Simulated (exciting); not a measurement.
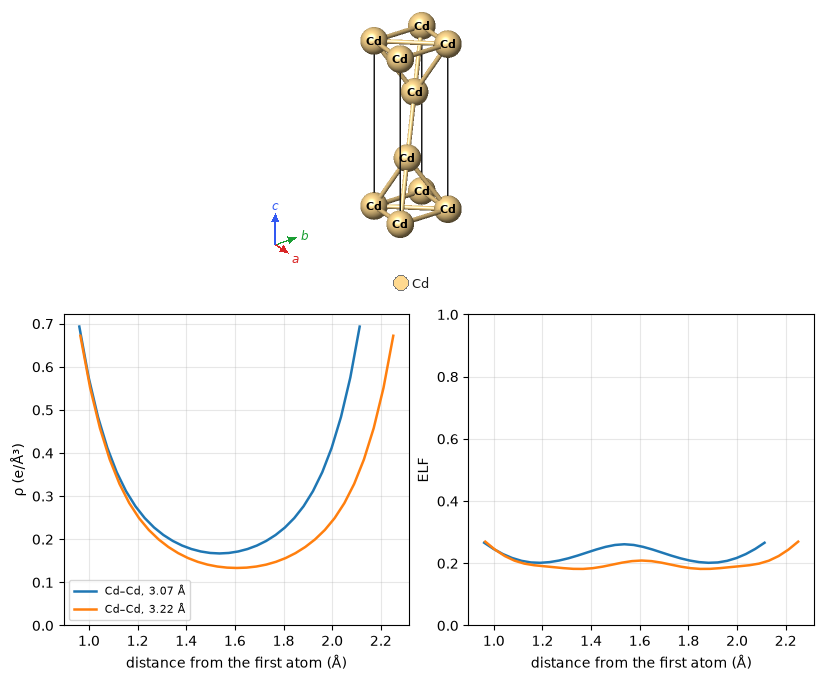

Cd. Electron density and ELF along straight lines between neighbouring atoms. The curves leave out the atomic cores. The structure is drawn too.

Space group R-3m; a structure from a database of computed crystals, not necessarily the ambient phase.

All numbers below come from exciting sodium, Kohn-Sham DFT of a periodic cell, PBE, all-electron LAPW+lo, shipped species files.

The calculation's input:

```
<input>
  <title>Cd</title>
  <structure speciespath="./" tshift="false">
    <crystal scale="1">
      <basevect>3.038734696749 1.754414295196 4.628482405394</basevect>
      <basevect>-3.038734696749 1.754414295196 4.628482405394</basevect>
      <basevect>0.000000000000 -3.508828590391 4.628482405394</basevect>
    </crystal>
    <species speciesfile="Cd.xml" rmt="2.3">
      <atom coord="0.000000000000 0.000000000000 0.000000000000"/>
    </species>
  </structure>
  <groundstate do="fromscratch" ngridk="10 10 10" rgkmax="9" gmaxvr="14" lmaxapw="10" lmaxmat="10" lmaxvr="8" xctype="GGA_PBE" stype="Gaussian" swidth="0.00073499" nempty="8" ValenceRelativity="iora*" epsengy="1e-05" epspot="1e-05" maxscl="60" tforce="true" outputlevel="low"/>
  <properties>
    <chargedensityplot>
      <plot3d>
        <box grid="16 16 16">
          <origin coord="0 0 0"/>
          <point coord="1 0 0"/>
          <point coord="0 1 0"/>
          <point coord="0 0 1"/>
        </box>
      </plot3d>
    </chargedensityplot>
    <elfplot>
      <plot3d>
        <box grid="16 16 16">
          <origin coord="0 0 0"/>
          <point coord="1 0 0"/>
          <point coord="0 1 0"/>
          <point coord="0 0 1"/>
        </box>
      </plot3d>
    </elfplot>
    <exccplot>
      <plot3d>
        <box grid="16 16 16">
          <origin coord="0 0 0"/>
          <point coord="1 0 0"/>
          <point coord="0 1 0"/>
          <point coord="0 0 1"/>
        </box>
      </plot3d>
    </exccplot>
  </properties>
</input>
```

Run with:

```sh
OMP_NUM_THREADS=1 exciting_smp
```

Below, planes, directions and counts refer to the conventional cell (a = 3.22 Å, b = 3.22 Å, c = 7.35 Å, α = 90.00°, β = 90.00°, γ = 120.00°).

Q: What can be read from the curves?

A: Cd–Cd (3.07 Å): the density is about 0.17 e/Å³ at the midpoint; the ELF is about 0.25 at the midpoint; no shared electron pair shows on this line.
Cd–Cd (3.22 Å): ρ is about 0.13 e/Å³ halfway; the ELF is about 0.20 at the midpoint; no localised pair shows between them.

Cost: the PBE single point behind this needed 31 s (wall time) on one thread of AMD EPYC 9R45 (Zen 5). The host was shared, so the time is rough.
